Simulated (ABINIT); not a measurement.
# A GW chain in ABINIT: Mg2Ge (Fm-3m), part 2 of 3

How does a plane-wave GW calculation on Mg2Ge (Fm-3m) run from the first input to the gap?

ABINIT 10.8.3; PBE and many-body steps on it, plane waves. Known limits of the many-body steps: not at the basis limit; mesh may overstate the screening; no spin-orbit coupling; coarse k mesh.

So far. Step 2 (Ground state): The gap is indirect, with the least direct gap 0.91 eV higher.

The database entry behind the starting cell differs from later determinations by our own check (0.1 to 0.3 % short, probably kX units), so it need not match the best structure at ambient conditions.

### 3. Bands along the symmetry lines

Level of this step: DFT, PBE, plane waves, norm-conserving pseudopotentials (ABINIT).

Levels along a band path, at the cheap level, show where the edges lie and whether the meshes to come will hold them.

run.abi reads:

```
acell 3*1.0 Angstrom
rprim 
  0.000000000000 3.189000000000 3.189000000000
  3.189000000000 0.000000000000 3.189000000000
  3.189000000000 3.189000000000 -0.000000000000
ntypat 2
znucl 12 32
natom 3
typat 1 1 2
xred 
  0.250000000000 0.250000000000 0.250000000000
  0.750000000000 0.750000000000 0.750000000000
  0.000000000000 0.000000000000 0.000000000000
pp_dirpath "pseudos"
pseudos "Mg.upf, Ge.upf"
ecut 56
iscf -2
irdden 1
kptopt 0
nkpt 50
kpt 
  0.00000000 0.00000000 0.00000000
  0.06250000 0.00000000 0.06250000
  0.12500000 0.00000000 0.12500000
  0.18750000 0.00000000 0.18750000
  0.25000000 0.00000000 0.25000000
  0.31250000 0.00000000 0.31250000
  0.37500000 0.00000000 0.37500000
  0.43750000 0.00000000 0.43750000
  0.50000000 0.00000000 0.50000000
  0.51562500 0.03125000 0.51562500
  0.53125000 0.06250000 0.53125000
  0.54687500 0.09375000 0.54687500
  0.56250000 0.12500000 0.56250000
  0.57812500 0.15625000 0.57812500
  0.59375000 0.18750000 0.59375000
  0.60937500 0.21875000 0.60937500
  0.62500000 0.25000000 0.62500000
  0.37500000 0.37500000 0.75000000
  0.32812500 0.32812500 0.65625000
  0.28125000 0.28125000 0.56250000
  0.23437500 0.23437500 0.46875000
  0.18750000 0.18750000 0.37500000
  0.14062500 0.14062500 0.28125000
  0.09375000 0.09375000 0.18750000
  0.04687500 0.04687500 0.09375000
  0.00000000 0.00000000 0.00000000
  0.06250000 0.06250000 0.06250000
  0.12500000 0.12500000 0.12500000
  0.18750000 0.18750000 0.18750000
  0.25000000 0.25000000 0.25000000
  0.31250000 0.31250000 0.31250000
  0.37500000 0.37500000 0.37500000
  0.43750000 0.43750000 0.43750000
  0.50000000 0.50000000 0.50000000
  0.50000000 0.46875000 0.53125000
  0.50000000 0.43750000 0.56250000
  0.50000000 0.40625000 0.59375000
  0.50000000 0.37500000 0.62500000
  0.50000000 0.34375000 0.65625000
  0.50000000 0.31250000 0.68750000
  0.50000000 0.28125000 0.71875000
  0.50000000 0.25000000 0.75000000
  0.50000000 0.21875000 0.71875000
  0.50000000 0.18750000 0.68750000
  0.50000000 0.15625000 0.65625000
  0.50000000 0.12500000 0.62500000
  0.50000000 0.09375000 0.59375000
  0.50000000 0.06250000 0.56250000
  0.50000000 0.03125000 0.53125000
  0.50000000 0.00000000 0.50000000
istwfk *1
nband 28
nbdbuf 2
tolwfr 1e-08
nstep 40
prtwf 0
prtvol 0
indata_prefix "in"
outdata_prefix "out"
tmpdata_prefix "tmp"
```

Launch:

```
OMP_NUM_THREADS=1 mpirun -n 4 abinit run.abi > log
```

Numbers of over 12 decimals in the logs are rounded to 6 here.

Output:

```text
.Version 10.8.3 of ABINIT. v10.8.2 released Aug 2026.

 Symmetries : space group Fm -3 m (#225); Bravais cF (face-center cubic)
[... echo of the input left out ...]
== DATASET  1 ==================================================================
-   mpi_nproc: 4, omp_nthreads: 1 (-1 if OMP is not activated)

--- !DatasetInfo
iteration_state: {dtset: 1, }
dimensions: {natom: 3, nkpt: 50, mband: 28, nsppol: 1, nspinor: 1, nspden: 1, mpw: 8801, }
cutoff_energies: {ecut:  56.0, pawecutdg:  -1.0, }
electrons: {nelect:   4.20000000E+01, charge:   0.00000000E+00, occopt:   1.00000000E+00, tsmear:   1.00000000E-02, }

 Real(R)+Recip(G) space primitive vectors, cartesian coordinates (Bohr,Bohr^-1):
 R(1)=  0.0000000  6.0263366  6.0263366  G(1)= -0.0829691  0.0829691  0.0829691
 R(2)=  6.0263366  0.0000000  6.0263366  G(2)=  0.0829691 -0.0829691  0.0829691
 R(3)=  6.0263366  6.0263366  0.0000000  G(3)=  0.0829691  0.0829691 -0.0829691
 Unit cell volume ucvol=  4.3771372E+02 bohr^3
 Angles (23,13,12)=  6.00000000E+01  6.00000000E+01  6.00000000E+01 degrees

 getcut: wavevector=  0.0000  0.0000  0.0000  ngfft=  60  60  60
         ecut(hartree)=     56.000   => boxcut(ratio)=   2.08989

--- Pseudopotential description ------------------------------------------------
- Mg Generated using ONCVPSP code by D. R. Hamann
- 12.00000  10.00000  171031                  znucl, zion, pspdat
12 -101130 1 -1 1510                          pspcod,pspxc,lmax,lloc,mmax
     nproj     2     2     0
  pspatm : epsatm=    9.22893308
         --- l  ekb(1:nproj) -->
             0    2.250005   -0.808630
             1   -6.469357   -2.503313
 pspatm: atomic psp has been read  and splines computed

- Ge Generated using ONCVPSP code by D. R. Hamann
- 32.00000  22.00000  171031                  znucl, zion, pspdat
12 -101130 2 -1 1560                          pspcod,pspxc,lmax,lloc,mmax
     nproj     2     2     2
  pspatm : epsatm=   22.66992952
         --- l  ekb(1:nproj) -->
             0    4.432229   -1.788817
[...]
pspatm: atomic psp has been read  and splines computed

--------------------------------------------------------------------------------

================================================================================
 prteigrs : about to open file out_EIG
 Non-SCF case, kpt    1 (  0.00000  0.00000  0.00000), residuals and eigenvalues=
  2.35E-09  4.38E-09  7.36E-09  5.46E-09  3.53E-09  2.22E-09  1.02E-09  3.43E-09
  4.06E-09  1.01E-09  1.17E-09  2.77E-09  4.21E-09  7.10E-09  6.06E-09  4.20E-09
  9.28E-09  6.59E-09  3.33E-09  4.63E-09  4.20E-09  4.90E-09  5.13E-09  2.75E-09
  6.72E-09  4.66E-09  7.78E-09  2.30E-08
 -5.8005E+00 -3.8574E+00 -3.8574E+00 -3.8574E+00 -2.6161E+00 -2.6160E+00
 -1.3952E+00 -1.3952E+00 -1.3952E+00 -1.3947E+00 -1.3947E+00 -1.3947E+00
 -6.8688E-01 -6.8688E-01 -6.8688E-01 -6.8622E-01 -6.8622E-01 -1.7647E-01
[...]
3.31E-09  9.70E-09  3.28E-06  3.31E-05
[...]
Non-SCF case, kpt    3 (  0.12500  0.00000  0.12500), residuals and eigenvalues=
[...]
Non-SCF case, kpt   49 (  0.50000  0.03125  0.53125), residuals and eigenvalues=
[...]
Non-SCF case, kpt   50 (  0.50000  0.00000  0.50000), residuals and eigenvalues=
[...]
-6.8694E-01 -6.8680E-01 -6.8680E-01 -6.8624E-01 -6.8617E-01 -1.1373E-01
  1.5313E-02  1.0813E-01  1.0813E-01  1.8738E-01  2.0239E-01  4.7361E-01
[...]
--- !ResultsGS
iteration_state: {dtset: 1, }
comment   : Summary of ground state results
lattice_vectors:
- [  0.0000000,   6.0263366,   6.0263366, ]
- [  6.0263366,   0.0000000,   6.0263366, ]
- [  6.0263366,   6.0263366,  -0.0000000, ]
lattice_lengths: [   8.52253,    8.52253,    8.52253, ]
lattice_angles: [ 60.000,  60.000,  60.000, ] # degrees, (23, 13, 12)
lattice_volume:   4.3771372E+02
convergence: {deltae:  0.000E+00, res2:  0.000E+00, residm:  9.992E-09, diffor:  0.000E+00, }
etotal    :  -3.98466811E+02
entropy   :   0.00000000E+00
fermie    :   1.82424901E-01
cartesian_stress_tensor: null
pressure_GPa: null
xred      :
- [  2.5000E-01,   2.5000E-01,   2.5000E-01, Mg]
- [  7.5000E-01,   7.5000E-01,   7.5000E-01, Mg]
- [  0.0000E+00,   0.0000E+00,   0.0000E+00, Ge]
cartesian_forces: null
force_length_stats: {min: null, max: null, mean: null, }

 Integrated electronic density in atomic spheres:
 ------------------------------------------------
 Atom  Sphere_radius  Integrated_density
[...]
================================================================================

 ----iterations are completed or convergence reached----

 Mean square residual over all n,k,spin=   45.605E-10; max=  99.918E-10
 reduced coordinates (array xred) for    3 atoms
[...]
0.750000000000      0.750000000000      0.750000000000
       0.000000000000      0.000000000000      0.000000000000

 cartesian coordinates (angstrom) at end:
[...]
length scales=  1.889726125908  1.889726125908  1.889726125908 bohr
              =  1.000000000000  1.000000000000  1.000000000000 angstroms
 prteigrs : about to open file out_EIG
 Eigenvalues (hartree) for nkpt=  50  k points:
 kpt#   1, nband= 28, wtk=  1.00000, kpt=  0.0000  0.0000  0.0000 (reduced coord)
[...]
kpt#   2, nband= 28, wtk=  1.00000, kpt=  0.0625  0.0000  0.0625 (reduced coord)
[...]
kpt#   3, nband= 28, wtk=  1.00000, kpt=  0.1250  0.0000  0.1250 (reduced coord)
[...]
kpt#  49, nband= 28, wtk=  1.00000, kpt=  0.5000  0.0313  0.5313 (reduced coord)
[...]
0.47397    0.49193    0.51232    0.52725
 kpt#  50, nband= 28, wtk=  1.00000, kpt=  0.5000  0.0000  0.5000 (reduced coord)
[...]
-1.39524   -1.39462   -1.39462   -1.39457   -0.68694   -0.68680   -0.68680   -0.68624
  -0.68617   -0.11373    0.01531    0.10813    0.10813    0.18738    0.20239    0.47361
   0.47361    0.51031    0.51442    0.52701

== END DATASET(S) ==============================================================
================================================================================

 -outvars: echo values of variables after computation  --------
            nband          28
             nkpt          50
          spgroup         225
 [... the other variables as echoed above ...]

 Calculation completed.
```

It took 58 s on 4 MPI ranks of Arm Neoverse V1, shared host; peak memory 0.51 GiB.

Numbers from this step:

```yaml
gap: 0.1350 eV
k_of_the_valence_top: 0, 0, 0
k_of_the_conduction_bottom: 0.5, 0, 0.5
least_direct_gap: 1.045 eV
```

The gap is 0.135 eV, as in the run before at this level.

The electronic bands at the labelled points (eV, zero at the top of the highest filled band):

```csv
point,band 18,band 19,band 20,band 21,band 22,band 23,band 24,band 25
Γ,-9.77,0.00,0.00,0.00,1.05,2.81,2.81,2.81
X,-8.06,-4.55,-2.02,-2.02,0.14,0.54,7.92,7.92
U,-8.08,-4.11,-3.52,-1.69,0.70,3.13,6.06,6.10
jump to K,-8.08,-4.11,-3.52,-1.69,0.70,3.13,6.06,6.10
Γ,-9.77,0.00,0.00,0.00,1.05,2.81,2.81,2.81
L,-8.52,-4.87,-0.74,-0.74,1.01,2.75,2.75,4.84
W,-8.03,-3.69,-3.69,-2.72,2.78,3.73,3.78,3.78
X,-8.06,-4.55,-2.02,-2.02,0.14,0.54,7.92,7.92
```

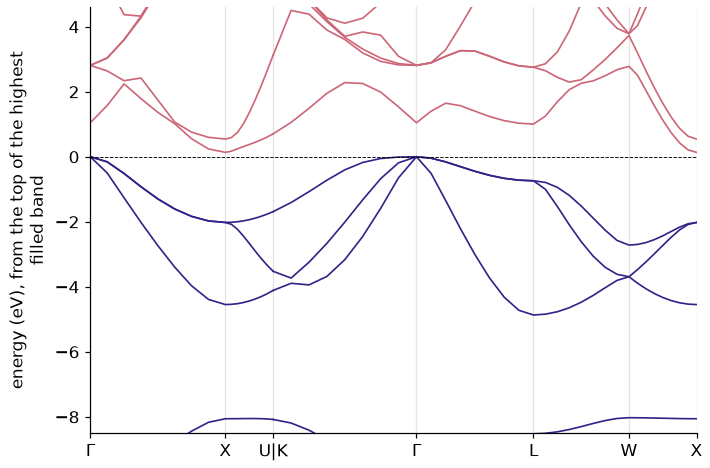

Electronic bands along the path; lines of filled and empty bands in two colours.

### 4. Empty states on the mesh, 4×4×4 mesh, 75 bands

The sums over transitions need many empty states on a uniform mesh; this step solves for them.

run.abi reads:

```
acell 3*1.0 Angstrom
rprim 
  0.000000000000 3.189000000000 3.189000000000
  3.189000000000 0.000000000000 3.189000000000
  3.189000000000 3.189000000000 -0.000000000000
ntypat 2
znucl 12 32
natom 3
typat 1 1 2
xred 
  0.250000000000 0.250000000000 0.250000000000
  0.750000000000 0.750000000000 0.750000000000
  0.000000000000 0.000000000000 0.000000000000
pp_dirpath "pseudos"
pseudos "Mg.upf, Ge.upf"
ecut 56
ngkpt 4 4 4
nshiftk 1
shiftk 0 0 0
kptopt 1
chksymbreak 0
iscf -2
irdden 1
istwfk *1
nband 75
nbdbuf 6
tolwfr 1e-09
nstep 60
prtvol 0
indata_prefix "in"
outdata_prefix "out"
tmpdata_prefix "tmp"
```

Output:

```text
.Version 10.8.3 of ABINIT. v10.8.2 released Aug 2026.

 Symmetries : space group Fm -3 m (#225); Bravais cF (face-center cubic)
[... echo of the input left out ...]
== DATASET  1 ==================================================================
-   mpi_nproc: 4, omp_nthreads: 1 (-1 if OMP is not activated)

--- !DatasetInfo
iteration_state: {dtset: 1, }
dimensions: {natom: 3, nkpt: 8, mband: 75, nsppol: 1, nspinor: 1, nspden: 1, mpw: 8801, }
cutoff_energies: {ecut:  56.0, pawecutdg:  -1.0, }
electrons: {nelect:   4.20000000E+01, charge:   0.00000000E+00, occopt:   1.00000000E+00, tsmear:   1.00000000E-02, }

 Real(R)+Recip(G) space primitive vectors, cartesian coordinates (Bohr,Bohr^-1):
 R(1)=  0.0000000  6.0263366  6.0263366  G(1)= -0.0829691  0.0829691  0.0829691
 R(2)=  6.0263366  0.0000000  6.0263366  G(2)=  0.0829691 -0.0829691  0.0829691
 R(3)=  6.0263366  6.0263366  0.0000000  G(3)=  0.0829691  0.0829691 -0.0829691
 Unit cell volume ucvol=  4.3771372E+02 bohr^3
 Angles (23,13,12)=  6.00000000E+01  6.00000000E+01  6.00000000E+01 degrees

 getcut: wavevector=  0.0000  0.0000  0.0000  ngfft=  60  60  60
         ecut(hartree)=     56.000   => boxcut(ratio)=   2.08989

--- Pseudopotential description ------------------------------------------------
- Mg Generated using ONCVPSP code by D. R. Hamann
- 12.00000  10.00000  171031                  znucl, zion, pspdat
12 -101130 1 -1 1510                          pspcod,pspxc,lmax,lloc,mmax
     nproj     2     2     0
  pspatm : epsatm=    9.22893308
         --- l  ekb(1:nproj) -->
             0    2.250005   -0.808630
             1   -6.469357   -2.503313
 pspatm: atomic psp has been read  and splines computed

- Ge Generated using ONCVPSP code by D. R. Hamann
- 32.00000  22.00000  171031                  znucl, zion, pspdat
12 -101130 2 -1 1560                          pspcod,pspxc,lmax,lloc,mmax
     nproj     2     2     2
  pspatm : epsatm=   22.66992952
         --- l  ekb(1:nproj) -->
             0    4.432229   -1.788817
[...]
pspatm: atomic psp has been read  and splines computed

--------------------------------------------------------------------------------

================================================================================
 prteigrs : about to open file out_EIG
 Non-SCF case, kpt    1 (  0.00000  0.00000  0.00000), residuals and eigenvalues=
  7.85E-10  2.37E-10  2.46E-10  4.25E-10  6.69E-10  8.16E-10  4.37E-10  4.95E-10
  7.34E-10  3.83E-10  4.12E-10  4.94E-10  9.25E-10  5.83E-10  3.76E-10  2.09E-10
  5.72E-10  3.60E-10  1.96E-10  7.98E-10  2.56E-10  3.09E-10  3.52E-10  1.76E-10
[...]
-5.8005E+00 -3.8574E+00 -3.8574E+00 -3.8574E+00 -2.6161E+00 -2.6160E+00
 -1.3952E+00 -1.3952E+00 -1.3952E+00 -1.3947E+00 -1.3947E+00 -1.3947E+00
 -6.8688E-01 -6.8688E-01 -6.8688E-01 -6.8622E-01 -6.8622E-01 -1.7647E-01
[...]
1.3645E+00  1.3645E+00  1.3645E+00  1.3735E+00  1.3735E+00  1.3735E+00
  1.3920E+00  1.4779E+00  1.4861E+00  1.4861E+00  1.4861E+00  1.5138E+00
[...]
prteigrs : prtvol=0 or 1, do not print more k-points.

--- !ResultsGS
iteration_state: {dtset: 1, }
comment   : Summary of ground state results
lattice_vectors:
- [  0.0000000,   6.0263366,   6.0263366, ]
- [  6.0263366,   0.0000000,   6.0263366, ]
- [  6.0263366,   6.0263366,  -0.0000000, ]
lattice_lengths: [   8.52253,    8.52253,    8.52253, ]
lattice_angles: [ 60.000,  60.000,  60.000, ] # degrees, (23, 13, 12)
lattice_volume:   4.3771372E+02
convergence: {deltae:  0.000E+00, res2:  0.000E+00, residm:  9.976E-10, diffor:  0.000E+00, }
etotal    :  -3.98466811E+02
entropy   :   0.00000000E+00
fermie    :   1.82424901E-01
cartesian_stress_tensor: null
pressure_GPa: null
xred      :
- [  2.5000E-01,   2.5000E-01,   2.5000E-01, Mg]
- [  7.5000E-01,   7.5000E-01,   7.5000E-01, Mg]
- [  0.0000E+00,   0.0000E+00,   0.0000E+00, Ge]
cartesian_forces: null
force_length_stats: {min: null, max: null, mean: null, }

 Integrated electronic density in atomic spheres:
 ------------------------------------------------
 Atom  Sphere_radius  Integrated_density
[...]
================================================================================

 ----iterations are completed or convergence reached----

 Mean square residual over all n,k,spin=   41.118E-11; max=  99.760E-11
 reduced coordinates (array xred) for    3 atoms
[...]
0.000000000000      0.000000000000      0.000000000000

 cartesian coordinates (angstrom) at end:
    1      1.594500     1.594500     1.594500
    2      4.783500     4.783500     4.783500
    3      0.000000     0.000000     0.000000
 length scales=  1.889726125908  1.889726125908  1.889726125908 bohr
              =  1.000000000000  1.000000000000  1.000000000000 angstroms
 prteigrs : about to open file out_EIG
 Eigenvalues (hartree) for nkpt=   8  k points:
 kpt#   1, nband= 75, wtk=  0.01563, kpt=  0.0000  0.0000  0.0000 (reduced coord)
[...]
1.35383    1.35383    1.35707    1.35707    1.36446    1.36446    1.36446    1.37355
   1.37355    1.37355    1.39199    1.47791    1.48608    1.48608    1.48608    1.51383
   1.51383    1.51383    1.72622
 prteigrs : prtvol=0 or 1, do not print more k-points.

== END DATASET(S) ==============================================================
================================================================================

 -outvars: echo values of variables after computation  --------
            nband          75
             nkpt           8
          spgroup         225
 [... the other variables as echoed above ...]

 Calculation completed.
```

Wall time 34 s (4 MPI ranks); peak memory 0.42 GiB.

Numbers from this step:

| Quantity | Value |
| --- | --- |
| gap | 0.1350 eV |
| k of the valence top | 0, 0, 0 |
| k of the conduction bottom | 0.5, 0.5, 0 |
| least direct gap | 1.045 eV |
| k points computed | 8 |
| lowest point of the top converged band, above the valence top | 35.47 eV |

On this mesh the gap is 0.135 eV.

### 5. Screening, 4×4×4 mesh, 69 bands, screening to 108.8 eV

The RPA dielectric matrix is built and inverted for each q.

This step: RPA screening on PBE, plane waves, norm-conserving pseudopotentials.

run.abi, as its differences from that of step 4:

```diff
@@ -21,10 +21,11 @@
 chksymbreak 0
-iscf -2
-irdden 1
 istwfk *1
-nband 75
-nbdbuf 6
-tolwfr 1e-09
-nstep 60
-prtvol 0
+occopt 1
+irdwfk 1
+optdriver 3
+nband 69
+ecuteps 4
+inclvkb 2
+awtr 1
+symchi 1
 indata_prefix "in"
```

Output:

```text
.Version 10.8.3 of ABINIT. v10.8.2 released Aug 2026.

 Symmetries : space group Fm -3 m (#225); Bravais cF (face-center cubic)
[... echo of the input left out ...]
== DATASET  1 ==================================================================
-   mpi_nproc: 4, omp_nthreads: 1 (-1 if OMP is not activated)

--- !DatasetInfo
iteration_state: {dtset: 1, }
dimensions: {natom: 3, nkpt: 8, mband: 69, nsppol: 1, nspinor: 1, nspden: 1, mpw: 8801, }
cutoff_energies: {ecut:  56.0, pawecutdg:  -1.0, }
electrons: {nelect:   4.20000000E+01, charge:   0.00000000E+00, occopt:   1.00000000E+00, tsmear:   1.00000000E-02, }

 SCREENING: Calculation of the susceptibility and dielectric matrices

 Based on a program developped by R.W. Godby, V. Olevano, G. Onida, and L. Reining.
 Incorporated in ABINIT by V. Olevano, G.-M. Rignanese, and M. Torrent.
.Using double precision arithmetic ; gwpc =  8

[... cell and pseudopotentials left out ...]
--------------------------------------------------------------------------------

 ==== K-mesh for the wavefunctions ====
 Number of points in the irreducible wedge :     8
[... list of points left out ...]
 Together with 48 symmetry operations and time-reversal symmetry
 yields    64 points in the full Brillouin Zone.

 ==== Q-mesh for the screening function ====
 Number of points in the irreducible wedge :     8
[... list of points left out ...]
 Together with 48 symmetry operations and time-reversal symmetry
 yields    64 points in the full Brillouin Zone.

 setmesh: FFT mesh size selected  =    40x   40x   40
          total number of points  =        64000

 vcoul_init : cutoff-mode = AUXILIARY_FUNCTION
 q-points for optical limit:   1
     1)      0.000010    0.000020    0.000030

- screening: taking advantage of time-reversal symmetry
- Maximum band index for partially occupied states nbvw = 21
- Remaining bands to be divided among processors   nbcw = 48
- Number of bands treated by each node ~12

 Number of electrons calculated from density =   42.0000; Expected =   42.0000
 average of density, n =  0.095953
 r_s =    1.3550
 omega_plasma =   29.8803 [eV]

 calculating chi0 at frequencies [eV] :
  1    0.000000E+00    0.000000E+00
  2    0.000000E+00    2.988031E+01

--------------------------------------------------------------------------------
  q-point number  1        q = ( 0.000000, 0.000000, 0.000000) [r.l.u.]
--------------------------------------------------------------------------------
[... chi0 elements left out ...]
 For q-point:  0.000010 0.000020 0.000030
  dielectric constant =  37.2176
  dielectric constant without local fields =  41.9456

  Average fulfillment of the sum rule on Im[epsilon] for q-point    1 :     25.62  [%]
[... wings left out ...]
  q-point number  2        q = ( 0.250000, 0.000000, 0.000000) [r.l.u.]
--------------------------------------------------------------------------------
[... chi0 elements left out ...]
  Average fulfillment of the sum rule on Im[epsilon] for q-point    2 :     30.42  [%]

 [... 6 further q-points ...]
```

Elapsed: 60 s, on 4 MPI ranks; peak memory 1.8 GiB; 4 min of CPU time.

This step gave:

```yaml
eps_infinity_with_local_fields_on_this_mesh_along_the_program_s_q_direction: 37.22
the_same_without_local_fields: 41.95
plasma_frequency: 29.88 eV
plane_waves_in_the_screening_matrix: 169
```

Local fields lower ε∞ by 11 %.

[end of part 2 of 3]

[Paths, hosts, dates, memory and timing lines, banners, echoed tables and standing remarks are left out of the program output.]

[Logs are printed without paths, hosts, clocks, repeated set-up lines and the standing remarks that a program may print on its own settings, such as how far it seeks lower states.]

[Runs of the session that timed out or met a known fault of the program may be left out.]

[Hosts, paths, dates, database ids (printed as entryN), source tags and the programs' standing remarks are cut or masked in the printed files.]

[G0W0 gaps are taken among the corrected bands and points alone; a level outside them can change the order at an edge.]

[Where the unnamed code stands beside ABINIT at settings called matched, ABINIT's density can come from a denser mesh and the files from another edition; pairs whose starting gaps differed by over 0.03 eV were left out, so agreement reads better than it is.]
